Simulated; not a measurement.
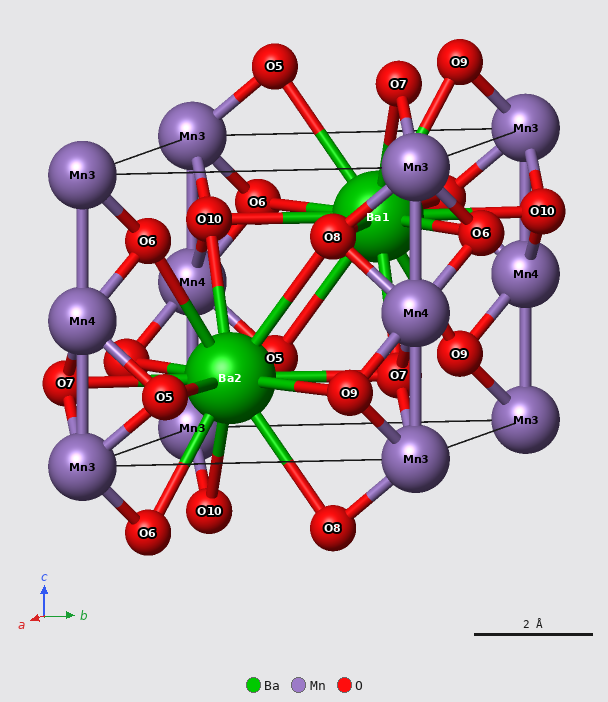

Figure 1. The structure as given in the input (ball-and-stick view of the cell of the calculation, seen slightly off an axis; bonded neighbours outside the cell are drawn too; atoms are numbered from 1 in the order of the input).

## Geometry relaxation, with input and output: BaMnO$_{3}$ (part 1 of 2)

- system: BaMnO$_{3}$ (P6₃/mmc, 10 atoms in the cell)
- method: DFT PBE+U, scalar-relativistic, plane waves, PAW, Ueff = 3.9 eV on Mn d, spin-polarised

The structure derives from an entry of the Crystallography Open Database. Figures and captions count atoms from 1; the log counts them from 0 in places.

Input:
```yaml
crystal:
  lattice:
    - [5.7590822323, 0.0, 0.0]
    - [-2.8795411161, 4.9875115156, 0.0]
    - [0.0, 0.0, 4.9835553316]
  atoms:
    - { symbol: Ba, position: [0.3333333333, 0.6666666667, 0.75] }
    - { symbol: Ba, position: [0.6666666667, 0.3333333333, 0.25] }
    - { symbol: Mn, position: [0.0, 0.0, 0.0], spin: 3.0 }
    - { symbol: Mn, position: [0.0, 0.0, 0.5], spin: 3.0 }
    - { symbol: O, position: [0.148249783, 0.296499566, 0.25] }
    - { symbol: O, position: [0.851750217, 0.148249783, 0.75] }
    - { symbol: O, position: [0.703500434, 0.851750217, 0.25] }
    - { symbol: O, position: [0.851750217, 0.703500434, 0.75] }
    - { symbol: O, position: [0.148249783, 0.851750217, 0.25] }
    - { symbol: O, position: [0.296499566, 0.148249783, 0.75] }
basis:
  ecutwfc: 420
  ecutrho_ratio: 4
kpoints:
  mp_grid: { grid: [4, 4, 4] }
hamiltonian:
  xc: pbe
  hubbard:
    sites:
      - { species: Mn, l: d, u_eff: 3.9, starting_ns: start.occupation_matrices }
    ns_hold: { iters: 6 }
scf:
  occupations: { method: gaussian, width: 0.05 }
  lower_state_search: "off"
output:
  forces: true
  stress: true
  eigenvalues: true
  populations: true
magnetization:
  spin_polarized: true
relax:
  f_tol: 0.01
  max_steps: 40
  cell: { stress_tol: 0.1, fix: [volume] }
```

Launch command:
```bash
dft run input.yaml --threads 8 --pin off --max-ram 22528MiB --backend cpu --events-out ev --progress --plain --runs-dir out
```

Output:
```
Ba: projections on atomic orbitals take those of the free atom [Kr 4d10] 5s2 5p6 6s2, of charge +0.00 (hamiltonian.pseudopotentials.projection_atoms); the dataset's partial waves leave at most 9.7e-6 of an orbital's norm unspanned inside its sphere
Mn: projections on atomic orbitals take those of the free atom [Ne] 3s2 3p6 3d5 4s2, of charge +0.00 (hamiltonian.pseudopotentials.projection_atoms); the dataset's partial waves leave at most 9.0e-7 of an orbital's norm unspanned inside its sphere
O: projections on atomic orbitals take those of the free atom [He] 2s2 2p4, of charge +0.00 (hamiltonian.pseudopotentials.projection_atoms); the dataset's partial waves leave at most 1.9e-8 of an orbital's norm unspanned inside its sphere
hamiltonian.hubbard.sites[].starting_ns: atoms 2, 3 take their starting occupation matrices from start.occupation_matrices, whose run converged (SHA-256 )
Engine: dft, aarch64-unknown-linux-gnu
Pseudopotentials: kind: paw
Pseudopotential: Ba, paw, valence charge 10, recommended cutoff 420 eV (normal), Ba.paw
Pseudopotential: Mn, paw, valence charge 15, recommended cutoff 420 eV (normal), Mn.paw
Pseudopotential: O, paw, valence charge 6, recommended cutoff 420 eV (normal), O.paw
Functional definition: PBE
  parameter kappa = 0.804
  parameter beta = 0.06672455060314922
  exchange = pbe_x(kappa = kappa, mu = beta*pi^2/3)
  correlation = pbe_c(beta = beta)
Crystal: 10 atoms, lattice volume = 143.145 Å³
Basis set: ecut = 420 eV, 2813 PW (Γ), exchange–correlation on 80×80×72 points (8 copies of the dense FFT grid, shifted against one another)
Bands: 56, of which v1, the nominal top of the filled ones, is band 43 counted from 1 (42 counted from 0)
Symmetry: 24 space group operations
Space group: P63/mmc (ITA 194), of the structure as read, at distance tolerance 5.2e-5 Å
Magnetic group: BNS 194.263 (UNI 1493), of the structure as read, at distance tolerance 5.2e-5 Å
k-points: 12 of 64
Non-local potential: Ba, projectors of the file, l = 0: 3, l = 1: 2, l = 2: 2, l = 3: 2
Non-local potential: Mn, projectors of the file, l = 0: 3, l = 1: 2, l = 2: 3, l = 3: 1
Non-local potential: O, projectors of the file, l = 0: 2, l = 1: 2, l = 2: 1
PAW form: soft (Blöchl's): semilocal exchange-correlation on the pseudo side does not see the compensation charge
PAW one-centre angular grid: Ba, 194 points (default); XC on 64 Gauss nodes
PAW one-centre angular grid: Mn, 590 points (default); XC on 64 Gauss nodes
PAW one-centre angular grid: O, 110 points (default); XC on 64 Gauss nodes
Initial density: superposition of atomic densities (chi_scale 0.1, normalization cell, long waves kept (reshape's long-wave potential 0.01 eV rms))
Starting moments: Σ|m| = 6 μB on 2 of 10 sites
Initial wavefunctions: pseudopotential atomic-orbital guess
Functional: x = pbe(κ = 0.804, μ = 0.2195149727645171), c = pbe(β = 0.06672455060314922)
SCF iter   1: F=—  HF=-23104.705701 eV  |F-HF|=—  |Δ(HF+E_count)|=         —  Δρ=6.65e-2 (↑6.65e-2 ↓4.24e-2)  dr2=1.40e1  dr2_m=6.57e-1  M=6.000 μB ∫|m|=6.697 μB  β_m=1.00  ethr=3.10e-3  ⟨swp⟩=8.2  Hψ=5646  notcnv=0  defer=11
preconditioner: auto → Resta (q_TF=auto, 2.506 Å⁻¹)  ε∞=6.3  [insulator: Δε(μ)=0.373 eV  Ē_g=10.951 eV  σ=0.050 eV  W_gap=1.00  n_scr=26 (ndim 8)  ℏωp=25.2 eV  f_vac=0.000  D(μ)=0.00/eV (n_scr^D=0)  ε∞_Penn≈6.3]
spin=Collinear: Resta preconditioning applied to the charge; magnetization (m = ρ↑ − ρ↓) channel mixes plain (no charge-response kernel on spin).
SCF iter   2: F=—  HF=-23103.716009 eV  |F-HF|=—  |Δ(HF+E_count)|=   9.90e-1  Δρ=2.58e-2 (↑2.38e-2 ↓2.58e-2)  dr2=2.90e0  dr2_m=6.82e-2  M=6.000 μB ∫|m|=6.830 μB  β_m=1.00  ethr=3.10e-3  ⟨swp⟩=3.0  Hψ=2918  notcnv=0  defer=149
SCF iter   3: F=—  HF=-23103.729710 eV  |F-HF|=—  |Δ(HF+E_count)|=   1.37e-2  Δρ=1.38e-2 (↑1.29e-2 ↓1.38e-2)  dr2=9.20e-1  dr2_m=9.25e-3  M=6.000 μB ∫|m|=6.938 μB  β_m=1.00  ethr=3.10e-3  ⟨swp⟩=2.5  Hψ=1663  notcnv=0  defer=149
SCF iter   4: F=—  HF=-23103.869968 eV  |F-HF|=—  |Δ(HF+E_count)|=   1.40e-1  Δρ=8.63e-3 (↑8.63e-3 ↓4.96e-3)  dr2=2.28e-1  dr2_m=5.70e-3  M=6.000 μB ∫|m|=7.000 μB  β_m=1.00  ethr=1.07e-3  ⟨swp⟩=3.4  Hψ=2503  notcnv=0  defer=149
SCF iter   5: F=—  HF=-23103.955714 eV  |F-HF|=—  |Δ(HF+E_count)|=   8.57e-2  Δρ=6.36e-3 (↑6.36e-3 ↓5.09e-3)  dr2=1.68e-1  dr2_m=1.37e-3  M=6.000 μB ∫|m|=6.966 μB  β_m=0.30  ethr=2.65e-4  ⟨swp⟩=3.0  Hψ=2906  notcnv=0  defer=143
SCF iter   6: F=—  HF=-23103.992287 eV  |F-HF|=—  |Δ(HF+E_count)|=   3.66e-2  Δρ=1.26e-3 (↑1.26e-3 ↓1.24e-3)  dr2=4.41e-3  dr2_m=4.46e-5  M=6.000 μB ∫|m|=6.974 μB  β_m=1.00  ethr=1.95e-4  ⟨swp⟩=2.3  Hψ=1814  notcnv=0  defer=143
SCF iter   7: F=—  HF=-23104.026156 eV  |F-HF|=—  |Δ(HF+E_count)|=   3.39e-2  Δρ=1.68e-3 (↑1.68e-3 ↓1.31e-3)  dr2=1.32e-2  dr2_m=6.17e-5  M=6.000 μB ∫|m|=6.975 μB  β_m=1.00  ethr=5.13e-6  ⟨swp⟩=2.4  Hψ=2411  notcnv=0  defer=143
Mixer restart at iter 7: flushing history
SCF iter   8: F=—  HF=-23104.038025 eV  |F-HF|=—  |Δ(HF+E_count)|=         —  Δρ=4.38e-4 (↑4.38e-4 ↓2.43e-4)  dr2=6.39e-4  dr2_m=3.78e-5  M=6.000 μB ∫|m|=6.972 μB  β_m=1.00  ethr=5.13e-6  ⟨swp⟩=2.1  Hψ=2208  notcnv=0  defer=143
SCF iter   9: F=—  HF=-23104.044140 eV  |F-HF|=—  |Δ(HF+E_count)|=   6.11e-3  Δρ=1.72e-4 (↑1.69e-4 ↓1.72e-4)  dr2=9.49e-5  dr2_m=4.66e-6  M=6.000 μB ∫|m|=6.972 μB  β_m=1.00  ethr=7.42e-7  ⟨swp⟩=2.2  Hψ=1569  notcnv=0  defer=143
SCF iter  10: F=—  HF=-23104.047377 eV  |F-HF|=—  |Δ(HF+E_count)|=   3.24e-3  Δρ=1.14e-4 (↑1.14e-4 ↓1.12e-4)  dr2=5.29e-5  dr2_m=1.10e-6  M=6.000 μB ∫|m|=6.972 μB  β_m=0.30  ethr=1.10e-7  ⟨swp⟩=2.3  Hψ=2233  notcnv=0  defer=143
Mixer restart at iter 10: flushing history
spin-set hold released at iteration 10 (site moments contracting): the magnetisation degrees of freedom join the quasi-Newton model from the next iteration; the mixer history was flushed
SCF iter  11: F=—  HF=-23104.049070 eV  |F-HF|=—  |Δ(HF+E_count)|=   1.69e-3  Δρ=9.12e-5 (↑8.90e-5 ↓9.12e-5)  dr2=3.39e-5  dr2_m=1.35e-6  M=6.000 μB ∫|m|=6.972 μB  β_m=0.65  ethr=6.16e-8  ⟨swp⟩=2.0  Hψ=2129  notcnv=0  defer=143
SCF iter  12: F=—  HF=-23104.050791 eV  |F-HF|=—  |Δ(HF+E_count)|=   1.72e-3  Δρ=3.47e-5 (↑3.47e-5 ↓3.23e-5)  dr2=4.30e-6  dr2_m=3.79e-7  M=6.000 μB ∫|m|=6.971 μB  β_m=0.80  ethr=3.94e-8  ⟨swp⟩=2.8  Hψ=2265  notcnv=0  defer=143
SCF iter  13: F=—  HF=-23104.050796 eV  |F-HF|=—  |Δ(HF+E_count)|=   4.94e-6  Δρ=6.65e-5 (↑6.65e-5 ↓3.13e-5)  dr2=1.30e-5  dr2_m=5.74e-7  M=6.000 μB ∫|m|=6.970 μB  β_m=0.68  ethr=5.01e-9  ⟨swp⟩=2.0  Hψ=2228  notcnv=0  defer=143
SCF iter  14: F=—  HF=-23104.050795 eV  |F-HF|=—  |Δ(HF+E_count)|=   1.07e-6  Δρ=2.84e-5 (↑1.03e-5 ↓2.84e-5)  dr2=1.90e-6  dr2_m=1.70e-7  M=6.000 μB ∫|m|=6.969 μB  β_m=0.80  ethr=5.01e-9  ⟨swp⟩=2.0  Hψ=2179  notcnv=0  defer=143
SCF iter  15: F=—  HF=-23104.050796 eV  |F-HF|=—  |Δ(HF+E_count)|=   4.25e-7  Δρ=1.47e-5 (↑3.88e-6 ↓1.47e-5)  dr2=3.99e-7  dr2_m=7.49e-8  M=6.000 μB ∫|m|=6.969 μB  β_m=0.90  ethr=2.21e-9  ⟨swp⟩=1.6  Hψ=1499  notcnv=0  defer=143
SCF iter  16: F=-23104.050796 eV  HF=-23104.050796 eV  |F-HF|=7.80e-8  |Δ(HF+E_count)|=   1.66e-7  Δρ=6.25e-6 (↑6.25e-6 ↓2.58e-6)  dr2=9.83e-8  dr2_m=4.92e-9  M=6.000 μB ∫|m|=6.968 μB  ethr=1.16e-10  ⟨swp⟩=12.3  Hψ=7067  notcnv=0
SCF 1 converged in 16 iterations: F = -23104.050796 eV  dr2 = 9.83e-8
  greatest PAW one-centre occupation: 1.000 electrons in one spin orbital (limit 2), on the Mn atom at site 3 (counted from 0), in its partial waves of l = 0
relax step   1: F+E_penalty+E_count = -23104.05079561 eV  Δ(F+E_penalty+E_count) = +0.000e0 eV  max|allowed force component| = 4.452e-2 eV/Å  Δτ_max = 0.0000 Å  P = -0.424 GPa  Ω = 143.145 Å³  fix = [volume]  reactions: volume -0.424 GPa  (16 SCF iters, dr2 threshold 1.00e-7 eV, accepted)
Initial density: handed on by an earlier stage of this run
Starting moments: Σ|m| = 6 μB on 2 of 10 sites; this step starts from the density that it was given
Initial wavefunctions: those handed on with the density
iter 1 solved again at ethr=1.11e-7 eV; its pass at ethr=3.10e-3 eV (dr2=9.53e-5 eV) is discarded
SCF iter   1: F=—  HF=-23104.051033 eV  |F-HF|=—  |Δ(HF+E_count)|=         —  Δρ=2.09e-4 (↑2.09e-4 ↓9.95e-5)  dr2=9.68e-5  dr2_m=5.27e-6  M=6.000 μB ∫|m|=6.965 μB  β_m=0.30  ethr=1.11e-7  ⟨swp⟩=1.0  Hψ=4473  notcnv=0
preconditioner: auto → Resta (q_TF=auto, 2.506 Å⁻¹)  ε∞=5.2  [insulator: Δε(μ)=2.006 eV  Ē_g=12.663 eV  σ=0.050 eV  W_gap=1.00  n_scr=26 (ndim 8)  ℏωp=26.0 eV  f_vac=0.013  D(μ)=0.00/eV (n_scr^D=0)  ε∞_Penn≈5.2]
spin=Collinear: Resta preconditioning applied to the charge; magnetization (m = ρ↑ − ρ↓) channel mixes plain (no charge-response kernel on spin).
SCF iter   2: F=—  HF=-23104.051020 eV  |F-HF|=—  |Δ(HF+E_count)|=   1.24e-5  Δρ=7.25e-5 (↑7.25e-5 ↓6.64e-5)  dr2=7.89e-6  dr2_m=2.19e-6  M=6.000 μB ∫|m|=6.965 μB  β_m=0.30  ethr=1.11e-7  ⟨swp⟩=2.2  Hψ=1787  notcnv=0
SCF iter   3: F=—  HF=-23104.051020 eV  |F-HF|=—  |Δ(HF+E_count)|=   5.16e-7  Δρ=6.35e-5 (↑6.35e-5 ↓3.45e-5)  dr2=1.75e-6  dr2_m=1.74e-6  M=6.000 μB ∫|m|=6.965 μB  β_m=0.48  ethr=9.17e-9  ⟨swp⟩=1.5  Hψ=1570  notcnv=0
SCF iter   4: F=—  HF=-23104.051021 eV  |F-HF|=—  |Δ(HF+E_count)|=   9.55e-7  Δρ=2.80e-5 (↑2.80e-5 ↓1.83e-5)  dr2=4.22e-7  dr2_m=4.36e-7  M=6.000 μB ∫|m|=6.964 μB  β_m=0.57  ethr=2.04e-9  ⟨swp⟩=1.7  Hψ=1625  notcnv=0
SCF iter   5: F=—  HF=-23104.051021 eV  |F-HF|=—  |Δ(HF+E_count)|=   2.23e-7  Δρ=4.64e-6 (↑4.64e-6 ↓4.37e-6)  dr2=1.37e-8  dr2_m=2.44e-8  M=6.000 μB ∫|m|=6.963 μB  β_m=0.79  ethr=4.91e-10  ⟨swp⟩=2.0  Hψ=2313  notcnv=0
SCF iter   6: F=—  HF=-23104.051021 eV  |F-HF|=—  |Δ(HF+E_count)|=   1.19e-8  Δρ=1.09e-6 (↑1.09e-6 ↓2.87e-7)  dr2=1.35e-9  dr2_m=5.03e-10  M=6.000 μB ∫|m|=6.963 μB  β_m=0.89  ethr=1.60e-11  ⟨swp⟩=2.0  Hψ=2218  notcnv=0
SCF iter   7: F=—  HF=-23104.051021 eV  |F-HF|=—  |Δ(HF+E_count)|=  2.62e-10  Δρ=1.90e-7 (↑1.90e-7 ↓1.01e-7)  dr2=1.16e-10  dr2_m=4.36e-12  M=6.000 μB ∫|m|=6.963 μB  β_m=0.89  ethr=1.57e-12  ⟨swp⟩=1.9  Hψ=3361  notcnv=0
Mixer restart at iter 7: flushing history
SCF iter   8: F=—  HF=-23104.051021 eV  |F-HF|=—  |Δ(HF+E_count)|=         —  Δρ=2.30e-7 (↑2.30e-7 ↓1.24e-7)  dr2=1.67e-10  dr2_m=6.04e-12  M=6.000 μB ∫|m|=6.963 μB  β_m=0.89  ethr=1.00e-12  ⟨swp⟩=1.0  Hψ=1344  notcnv=0
SCF iter   9: F=—  HF=-23104.051024 eV  |F-HF|=—  |Δ(HF+E_count)|=   2.52e-6  Δρ=2.25e-5 (↑2.25e-5 ↓1.06e-5)  dr2=1.79e-7  dr2_m=3.58e-7  M=6.000 μB ∫|m|=6.962 μB  β_m=0.95  ethr=1.00e-12  ⟨swp⟩=3.4  Hψ=3187  notcnv=0
SCF iter  10: F=—  HF=-23104.051024 eV  |F-HF|=—  |Δ(HF+E_count)|=   5.28e-7  Δρ=2.16e-5 (↑4.05e-6 ↓2.16e-5)  dr2=7.63e-7  dr2_m=1.31e-7  M=6.000 μB ∫|m|=6.962 μB  β_m=0.97  ethr=1.00e-12  ⟨swp⟩=3.3  Hψ=3417  notcnv=0
SCF iter  11: F=—  HF=-23104.051025 eV  |F-HF|=—  |Δ(HF+E_count)|=   3.85e-7  Δρ=3.11e-5 (↑3.11e-5 ↓1.24e-5)  dr2=2.46e-6  dr2_m=1.23e-7  M=6.000 μB ∫|m|=6.961 μB  β_m=0.79  ethr=1.00e-12  ⟨swp⟩=4.0  Hψ=4137  notcnv=0  recentre
SCF iter  12: F=-23104.051024 eV  HF=-23104.051024 eV  |F-HF|=9.16e-9  |Δ(HF+E_count)|=   2.85e-7  Δρ=2.43e-6 (↑9.86e-7 ↓2.43e-6)  dr2=1.18e-8  dr2_m=1.67e-9  M=6.000 μB ∫|m|=6.961 μB  ethr=1.00e-12  ⟨swp⟩=2.1  Hψ=5133  notcnv=0
SCF 2 converged in 12 iterations: F = -23104.051024 eV  dr2 = 1.18e-8
relax step   2: F+E_penalty+E_count = -23104.05102423 eV  Δ(F+E_penalty+E_count) = -2.286e-4 eV  max|allowed force component| = 1.726e-2 eV/Å  Δτ_max = 0.0012 Å  P = -0.332 GPa  Ω = 143.145 Å³  fix = [volume]  reactions: volume -0.332 GPa  (12 SCF iters, dr2 threshold 1.24e-7 eV, accepted)
iter 1 solved again at ethr=4.41e-8 eV; its pass at ethr=3.10e-3 eV (dr2=3.79e-5 eV) is discarded
SCF iter   1: F=—  HF=-23104.051073 eV  |F-HF|=—  |Δ(HF+E_count)|=         —  Δρ=1.40e-4 (↑1.40e-4 ↓6.12e-5)  dr2=3.90e-5  dr2_m=2.85e-6  M=6.000 μB ∫|m|=6.958 μB  β_m=0.30  ethr=4.41e-8  ⟨swp⟩=2.1  Hψ=5587  notcnv=0
preconditioner: auto → Resta (q_TF=auto, 2.506 Å⁻¹)  ε∞=5.2  [insulator: Δε(μ)=2.003 eV  Ē_g=12.664 eV  σ=0.050 eV  W_gap=1.00  n_scr=26 (ndim 8)  ℏωp=26.0 eV  f_vac=0.013  D(μ)=0.00/eV (n_scr^D=0)  ε∞_Penn≈5.2]
spin=Collinear: Resta preconditioning applied to the charge; magnetization (m = ρ↑ − ρ↓) channel mixes plain (no charge-response kernel on spin).
SCF iter   2: F=—  HF=-23104.051068 eV  |F-HF|=—  |Δ(HF+E_count)|=   4.87e-6  Δρ=4.95e-5 (↑4.95e-5 ↓4.76e-5)  dr2=3.95e-6  dr2_m=1.25e-6  M=6.000 μB ∫|m|=6.958 μB  β_m=0.30  ethr=4.41e-8  ⟨swp⟩=2.2  Hψ=1845  notcnv=0
SCF iter   3: F=—  HF=-23104.051068 eV  |F-HF|=—  |Δ(HF+E_count)|=   2.43e-7  Δρ=4.60e-5 (↑4.60e-5 ↓2.49e-5)  dr2=1.08e-6  dr2_m=1.01e-6  M=6.000 μB ∫|m|=6.958 μB  β_m=0.48  ethr=4.60e-9  ⟨swp⟩=2.0  Hψ=1962  notcnv=0
SCF iter   4: F=—  HF=-23104.051069 eV  |F-HF|=—  |Δ(HF+E_count)|=   4.73e-7  Δρ=2.21e-5 (↑2.21e-5 ↓1.48e-5)  dr2=3.99e-7  dr2_m=2.64e-7  M=6.000 μB ∫|m|=6.957 μB  β_m=0.54  ethr=1.25e-9  ⟨swp⟩=1.7  Hψ=1818  notcnv=0
SCF iter   5: F=—  HF=-23104.051069 eV  |F-HF|=—  |Δ(HF+E_count)|=   8.47e-8  Δρ=4.31e-6 (↑4.31e-6 ↓3.61e-6)  dr2=1.78e-8  dr2_m=1.67e-8  M=6.000 μB ∫|m|=6.957 μB  β_m=0.76  ethr=4.64e-10  ⟨swp⟩=2.2  Hψ=2054  notcnv=0
SCF iter   6: F=—  HF=-23104.051069 eV  |F-HF|=—  |Δ(HF+E_count)|=   6.43e-9  Δρ=1.34e-6 (↑1.34e-6 ↓2.69e-7)  dr2=2.11e-9  dr2_m=7.23e-10  M=6.000 μB ∫|m|=6.957 μB  β_m=0.80  ethr=2.07e-11  ⟨swp⟩=2.0  Hψ=2300  notcnv=0
SCF iter   7: F=—  HF=-23104.051069 eV  |F-HF|=—  |Δ(HF+E_count)|=  1.38e-10  Δρ=1.05e-7 (↑1.05e-7 ↓5.80e-8)  dr2=2.41e-11  dr2_m=3.20e-12  M=6.000 μB ∫|m|=6.957 μB  β_m=0.80  ethr=2.46e-12  ⟨swp⟩=2.4  Hψ=3848  notcnv=0
Mixer restart at iter 7: flushing history
SCF iter   8: F=—  HF=-23104.051069 eV  |F-HF|=—  |Δ(HF+E_count)|=         —  Δρ=1.25e-7 (↑1.25e-7 ↓6.53e-8)  dr2=3.35e-11  dr2_m=3.40e-12  M=6.000 μB ∫|m|=6.957 μB  β_m=0.80  ethr=1.00e-12  ⟨swp⟩=1.0  Hψ=1344  notcnv=0
SCF iter   9: F=—  HF=-23104.051070 eV  |F-HF|=—  |Δ(HF+E_count)|=   1.23e-6  Δρ=1.48e-5 (↑1.48e-5 ↓7.59e-6)  dr2=6.77e-8  dr2_m=1.64e-7  M=6.000 μB ∫|m|=6.956 μB  β_m=0.90  ethr=1.00e-12  ⟨swp⟩=3.9  Hψ=3377  notcnv=0
SCF iter  10: F=—  HF=-23104.051070 eV  |F-HF|=—  |Δ(HF+E_count)|=   3.06e-7  Δρ=1.47e-5 (↑2.47e-6 ↓1.47e-5)  dr2=2.42e-7  dr2_m=8.78e-8  M=6.000 μB ∫|m|=6.956 μB  β_m=0.95  ethr=1.00e-12  ⟨swp⟩=3.0  Hψ=3166  notcnv=0
SCF iter  11: F=—  HF=-23104.051071 eV  |F-HF|=—  |Δ(HF+E_count)|=   2.48e-7  Δρ=2.29e-5 (↑2.29e-5 ↓8.62e-6)  dr2=1.29e-6  dr2_m=7.08e-8  M=6.000 μB ∫|m|=6.955 μB  β_m=0.77  ethr=1.00e-12  ⟨swp⟩=3.5  Hψ=3536  notcnv=0  recentre
SCF iter  12: F=-23104.051070 eV  HF=-23104.051070 eV  |F-HF|=5.31e-9  |Δ(HF+E_count)|=   1.43e-7  Δρ=1.69e-6 (↑6.08e-7 ↓1.69e-6)  dr2=6.46e-9  dr2_m=5.81e-10  M=6.000 μB ∫|m|=6.955 μB  ethr=1.00e-12  ⟨swp⟩=2.7  Hψ=5303  notcnv=0
SCF 3 converged in 12 iterations: F = -23104.051070 eV  dr2 = 6.46e-9
  greatest PAW one-centre occupation: 1.000 electrons in one spin orbital (limit 2), on the Mn atom at site 2 (counted from 0), in its partial waves of l = 0
relax step   3: F+E_penalty+E_count = -23104.05107039 eV  Δ(F+E_penalty+E_count) = -4.616e-5 eV  max|allowed force component| = 7.723e-5 eV/Å  Δτ_max = 0.0008 Å  P = -0.268 GPa  Ω = 143.145 Å³  energy of the carried Pulay correction = +6.111e-16 eV  fix = [volume]  reactions: volume -0.268 GPa  (12 SCF iters, dr2 threshold 1.86e-8 eV, accepted)
Initial wavefunctions: pseudopotential atomic-orbital guess (no wavefunctions were taken with the density)
iter 1 solved again at ethr=4.23e-7 eV; its pass at ethr=3.10e-3 eV (dr2=3.64e-4 eV) is discarded
```

Time and hardware: the PBE+U fixed-volume relaxation behind this (10 atoms in its input) took 13 s of wall time on 8 threads of Arm Neoverse V1, with a peak memory of 0.77 GiB. The host was shared, so the time is rough. The program was a development build.
